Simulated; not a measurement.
Run report: GaAsH₃Cl₃ (charge +4), single-point calculation

GaAsH₃Cl₃, charge +4, computed with RKS SPW92/ANO-RCC-VTZP.

Some settings of this run were made unusual or wrong on purpose. The geometry comes from this level: PBE0-D4/def2-TZVP. Figures and captions count atoms from 1; the log counts them from 0 in places.

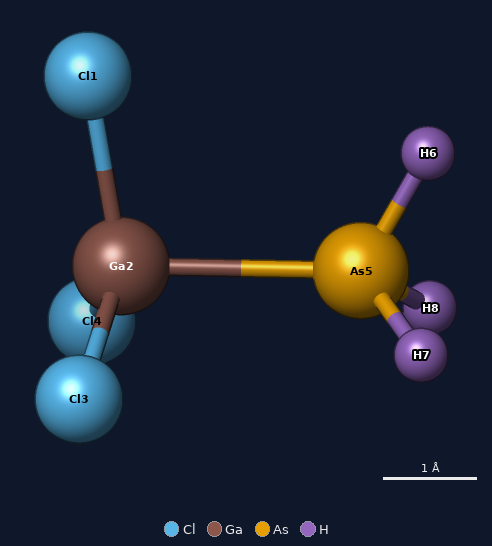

**Figure 1.** The structure as given in the input (ball-and-stick view, seen at a tilt; atoms are numbered from 1 in the order of the input). Sticks mark near contacts.

What the run reported:

| quantity | value |
| --- | --- |
| outcome | converged |
| total energy | −151779.5460 eV |
| SCF solution under orbital rotations | stable |
| largest force (length of the vector) | 3.666 eV/Å |
| hardware | 4 threads of Arm Neoverse V1, 23 GiB of memory available, shared host |
| wall time | 35 s (CPU time 2.1 min) |
| peak memory | 0.74 GiB |

What went wrong:

A setting was made wrong on purpose: charge. The program still converged, but the numbers can't be taken as results for the intended system.

Input file:
```yaml
crystal:
  periodic: [false, false, false]
  atoms:
    - {symbol: Cl, position_ang: [-0.562334, -1.963931, 1.891773]}
    - {symbol: Ga, position_ang: [0.446564, -1.364392, 0.090323]}
    - {symbol: Cl, position_ang: [2.572355, -1.065585, 0.216914]}
    - {symbol: Cl, position_ang: [-0.319377, -2.142784, -1.761879]}
    - {symbol: As, position_ang: [-0.350047, 1.112392, -0.086344]}
    - {symbol: H, position_ang: [-1.278744, 1.642638, 0.970688]}
    - {symbol: H, position_ang: [0.693866, 2.194300, -0.062632]}
    - {symbol: H, position_ang: [-1.110085, 1.530162, -1.314645]}
basis:
  gaussian: {orbitals: ANO-RCC-VTZP}
total_charge: 4
hamiltonian: {xc: {name: SPW92}}
output: {forces: true}
```

Launch command:
```bash
dft run in.yaml --threads 4 --pin off --events-out ev --progress --plain --max-ram 11315MiB
```

Log:
```
Functional definition: SPW92
  name "SPW92"
  cite "Dirac, Proc. Camb. Phil. Soc. 26, 376 (1930) doi:10.1017/S0305004100016108"
  cite "Slater, Phys. Rev. 81, 385 (1951) doi:10.1103/PhysRev.81.385"
  cite "Perdew & Wang, Phys. Rev. B 45, 13244 (1992) doi:10.1103/PhysRevB.45.13244"
  exchange = slater_x
  correlation = pw_c
2048 factors; their error is unknown
mean field evaluation 1: about -151738.9857 eV, gradient 9.3e1 eV
mean field evaluation 2: about -150792.8998 eV, gradient 4.2e2 eV
mean field evaluation 4: about -151712.4640 eV, gradient 9.9e1 eV
mean field evaluation 8: about -151779.1296 eV, gradient 1.9e0 eV
mean field evaluation 16: about -151779.2245 eV, gradient 1.5e0 eV
mean field evaluation 32: about -151779.5460 eV, gradient 5.6e-4 eV
mean field evaluation 64: about -151778.5812 eV, gradient 1.1e1 eV
mean field evaluation 96: about -151778.3485 eV, gradient 1.4e1 eV
mean field evaluation 128: about -151779.1131 eV, gradient 7.6e-1 eV
mean field evaluation 160: about -151779.3217 eV, gradient 2.8e0 eV
mean field -151779.54598269 eV, -5577.7954349926 hartree, gradient 2.1e-6 eV, S^2 0.000000; 10 other end points of the search recorded, 0 dependent functions left out
the calculation of the forces begins
reference -151779.54603709 eV, -5577.7954369916 hartree; 57, 57 occupied and 173, 173 virtual orbitals, 2048 factors
Total energy: -151779.54603709 eV, -5577.7954369916 hartree
Relativity: scalar
Atom 0 at    -0.562334    -1.963931     1.891773 Å, force    -0.442790    -0.246960     0.781550 eV/Å
Atom 1 at     0.446564    -1.364392     0.090323 Å, force     0.444344    -1.372041     0.096410 eV/Å
Atom 2 at     2.572355    -1.065585     0.216914 Å, force     0.914588     0.139676     0.054272 eV/Å
Atom 3 at    -0.319377    -2.142784    -1.761879 Å, force    -0.336794    -0.325398    -0.803313 eV/Å
Atom 4 at    -0.350047     1.112392    -0.086344 Å, force    -1.108152     3.485287    -0.252730 eV/Å
Atom 5 at    -1.278744     1.642638     0.970688 Å, force    -0.632882    -0.728131     1.298520 eV/Å
Atom 6 at     0.693866     2.194300    -0.062632 Å, force     1.601704    -0.098824     0.123069 eV/Å
Atom 7 at    -1.110085     1.530162    -1.314645 Å, force    -0.440019    -0.853609    -1.297778 eV/Å
Dipole moment:    -0.155614     0.483332    -0.034448 e Å
```
